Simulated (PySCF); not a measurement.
# UPBE0/def2-TZVP run of C2H6B (SMILES [BH]CC)

What is the vertical ionisation energy of C2H6B at UPBE0/def2-TZVP? 

The calculation is run with PySCF 2.14.0.

## Step 1: The system as given

The species is C2H6B (9 atoms), meant as a doublet with charge 0. As SMILES, `[BH]CC`. Geometry: relaxed at PBE0-D4/def2-TZVP. This is one conformer, not always the lowest.

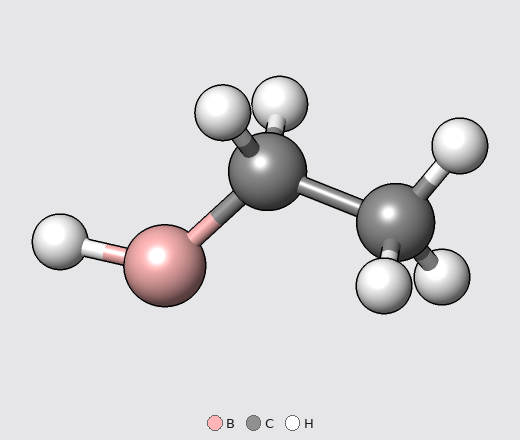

The structure, seen from a chosen angle (boron pink, carbon grey, hydrogen white).

## Step 2: A single-point energy at UPBE0/def2-TZVP

input.py

```python
from pyscf import gto, dft

mol = gto.M(
    atom='''
B     -2.674529     0.977555    -1.178433
C      0.146454     0.655546    -0.568052
C      0.953745    -1.382335     1.301265
H     -3.619959     2.470250    -2.589492
H      1.097364     0.398732    -2.405999
H      0.809937     2.534501     0.046298
H      3.001452    -1.410114     1.566205
H      0.372843    -3.252219     0.650255
H      0.079746    -1.079034     3.145638
''',
    verbose=4,
    max_memory=1860,
    basis='def2-tzvp',
    unit='bohr',
    spin=1,
)

myscf = dft.UKS(mol)
myscf.xc = 'pbe0'
myscf.conv_tol = 1e-10
myscf.grids.level = 3
myscf.kernel()
if not myscf.converged:
    myscf = myscf.newton().run(myscf.mo_coeff, myscf.mo_occ)

etot = myscf.e_tot
print(f'total energy: {etot:.8f} hartree')
```

The run is started by

```
$ OMP_NUM_THREADS=1 python input.py
```

Output:

```text
PySCF version 2.14.0

[... 57 lines left out ...]
WARN: HOMO -0.147074898468809 >= LUMO -0.147074898468802
[... 46 lines left out ...]
converged SCF energy = -104.473566391658  <S^2> = 0.75204562  2S+1 = 2.0020446
total energy: -104.47356639 hartree
```

Wall time 25 s (1 thread of Arm Neoverse V1, shared host); peak memory 0.73 GiB.

## Step 3: The singlet cation, same level

input.py

```python
from pyscf import gto, dft

mol = gto.Mole()
mol.atom = '''
B     -1.415300     0.517300    -0.623600
C      0.077500     0.346900    -0.300600
C      0.504700    -0.731500     0.688600
H     -1.915600     1.307200    -1.370300
H      0.580700     0.211000    -1.273200
H      0.428600     1.341200     0.024500
H      1.588300    -0.746200     0.828800
H      0.197300    -1.721000     0.344100
H      0.042200    -0.571000     1.664600
'''
mol.spin = 0
mol.charge = 1
mol.max_memory = 1860
mol.basis = 'def2-tzvp'
mol.verbose = 4
mol.build()

calc0 = dft.RKS(mol)
calc0.xc = 'pbe0'
calc0.grids.level = 3
calc0.conv_tol = 1e-10
calc0.kernel()
if not calc0.converged:
    calc0 = calc0.newton().run(calc0.mo_coeff, calc0.mo_occ)

etot = calc0.e_tot
print('E(%s) = %.9f' % ('PBE0', etot))
```

The run is started by

```
$ OMP_NUM_THREADS=1 python input.py
```

Output:

```text
PySCF version 2.14.0

[INPUT] num. atoms = 9
[INPUT] num. electrons = 22
[INPUT] charge = 1
[INPUT] spin (= nelec alpha-beta = 2S) = 0
[INPUT] symmetry False subgroup None
[INPUT] Mole.unit = angstrom
[INPUT] Symbol           X                Y                Z      unit          X                Y                Z       unit  Magmom
[INPUT]  1 B     -1.415300000000   0.517300000000  -0.623600000000 AA   -2.674529384097   0.977555324238  -1.178433211279 Bohr   0.0
[INPUT]  2 C      0.077500000000   0.346900000000  -0.300600000000 AA    0.146453774654   0.655545992612  -0.568051673044 Bohr   0.0
[INPUT]  3 C      0.504700000000  -0.731500000000   0.688600000000 AA    0.953744775068  -1.382334660119   1.301265409376 Bohr   0.0
[INPUT]  4 H     -1.915600000000   1.307200000000  -1.370300000000 AA   -3.619959364217   2.470249990031  -2.589491708492 Bohr   0.0
[INPUT]  5 H      0.580700000000   0.211000000000  -1.273200000000 AA    1.097363960535   0.398732212283  -2.405999301796 Bohr   0.0
[INPUT]  6 H      0.428600000000   1.341200000000   0.024500000000 AA    0.809936616989   2.534500678267   0.046298290052 Bohr   0.0
[INPUT]  7 H      1.588300000000  -0.746200000000   0.828800000000 AA    3.001452003647  -1.410113634150   1.566205012040 Bohr   0.0
[INPUT]  8 H      0.197300000000  -1.721000000000   0.344100000000 AA    0.372842964377  -3.252218660376   0.650254759463 Bohr   0.0
[INPUT]  9 H      0.042200000000  -0.571000000000   1.664600000000 AA    0.079746442457  -1.079033617127   3.145638106951 Bohr   0.0

nuclear repulsion = 63.1540652657627
number of shells = 57
number of NR pGTOs = 186
number of NR cGTOs = 129
basis = def2-tzvp
ecp = {}

******** <class 'pyscf.dft.rks.RKS'> ********
method = RKS
initial guess = minao
damping factor = 0
level_shift factor = 0
DIIS = <class 'pyscf.scf.diis.CDIIS'>
diis_start_cycle = 1
diis_space = 8
diis_damp = 0
SCF conv_tol = 1e-10
SCF conv_tol_grad = None
SCF max_cycles = 50
direct_scf = True
direct_scf_tol = 1e-13
XC library pyscf.dft.libxc version 7.0.0
    S. Lehtola, C. Steigemann, M. J.T. Oliveira, and M. A.L. Marques.,  SoftwareX 7, 1–5 (2018)
XC functionals = pbe0
radial grids:
    Treutler-Ahlrichs [JCP 102, 346 (1995); DOI:10.1063/1.469408] (M4) radial grids

becke partition: Becke, JCP 88, 2547 (1988); DOI:10.1063/1.454033
pruning grids: <function nwchem_prune>
grids dens level: 3
symmetrized grids: False
atomic radii adjust function: <function treutler_atomic_radii_adjust>
small_rho_cutoff = 0
Set gradient conv threshold to 1e-05
Initial guess from minao.
tot grids = 101136
init E= -104.481896803902
  HOMO = -0.369947475296438  LUMO = -0.147074879340014  gap/eV = 6.06467
cycle= 1 E= -104.135484892406  delta_E= 0.346  |g|= 0.367  |ddm|= 1.91
  HOMO = -0.523358586350759  LUMO = -0.429514859713274  gap/eV = 2.55362
cycle= 2 E= -104.098390509156  delta_E= 0.0371  |g|= 0.521  |ddm|= 0.709
  HOMO = -0.572034557483668  LUMO = -0.380336968767129  gap/eV = 5.21636
cycle= 3 E= -104.181256968559  delta_E= -0.0829  |g|= 0.0522  |ddm|= 0.373
  HOMO = -0.56862095520477  LUMO = -0.370915360130645  gap/eV = 5.37984
cycle= 4 E= -104.181934816183  delta_E= -0.000678  |g|= 0.0224  |ddm|= 0.0475
  HOMO = -0.567199286204079  LUMO = -0.372215758398896  gap/eV = 5.30577
cycle= 5 E= -104.182055023593  delta_E= -0.00012  |g|= 0.0051  |ddm|= 0.0154
  HOMO = -0.567419935073194  LUMO = -0.372397180934328  gap/eV = 5.30684
cycle= 6 E= -104.182061431519  delta_E= -6.41e-06  |g|= 0.000987  |ddm|= 0.00391
  HOMO = -0.56733229383823  LUMO = -0.372244576072887  gap/eV = 5.30861
cycle= 7 E= -104.182061707224  delta_E= -2.76e-07  |g|= 0.000349  |ddm|= 0.000918
  HOMO = -0.567375848189215  LUMO = -0.372306829496939  gap/eV = 5.30810
cycle= 8 E= -104.18206175155  delta_E= -4.43e-08  |g|= 6.23e-05  |ddm|= 0.000317
  HOMO = -0.567368791702396  LUMO = -0.372303755603483  gap/eV = 5.30799
cycle= 9 E= -104.182061753567  delta_E= -2.02e-09  |g|= 1.3e-05  |ddm|= 8.24e-05
  HOMO = -0.567366697996723  LUMO = -0.372304186508883  gap/eV = 5.30792
cycle= 10 E= -104.182061753659  delta_E= -9.27e-11  |g|= 2.64e-06  |ddm|= 2.03e-05
  HOMO = -0.567367372429405  LUMO = -0.372303926013881  gap/eV = 5.30795
Extra cycle  E= -104.18206175366  delta_E= -1.17e-12  |g|= 2.73e-06  |ddm|= 4.41e-06
converged SCF energy = -104.18206175366
E(PBE0) = -104.182061754
```

Run time: 13 s. Hardware: 1 thread of Arm Neoverse V1, shared host; peak memory 0.72 GiB.

## Step 4: Outcome

Level: UPBE0/def2-TZVP.

```
                                          quantity          value
                       doublet C2H6B: total energy  -104.47357 Eh
                      doublet C2H6B: dipole moment         1.21 D
 doublet C2H6B: HOMO energy (highest over α and β)       -5.44 eV
  doublet C2H6B: LUMO energy (lowest over α and β)       -1.52 eV
                               doublet C2H6B: ⟨S²⟩          0.752
                      singlet cation: total energy  -104.18206 Eh
                       singlet cation: HOMO energy      -15.44 eV
                       singlet cation: LUMO energy      -10.13 eV
                     singlet cation: HOMO–LUMO gap        5.31 eV
vertical ionisation energy (to the singlet cation)       7.932 eV
```

What this shows: Removing an electron at fixed nuclei costs 7.93 eV (765 kJ/mol). Only the singlet of the ionised species was computed; a triplet could lie lower.
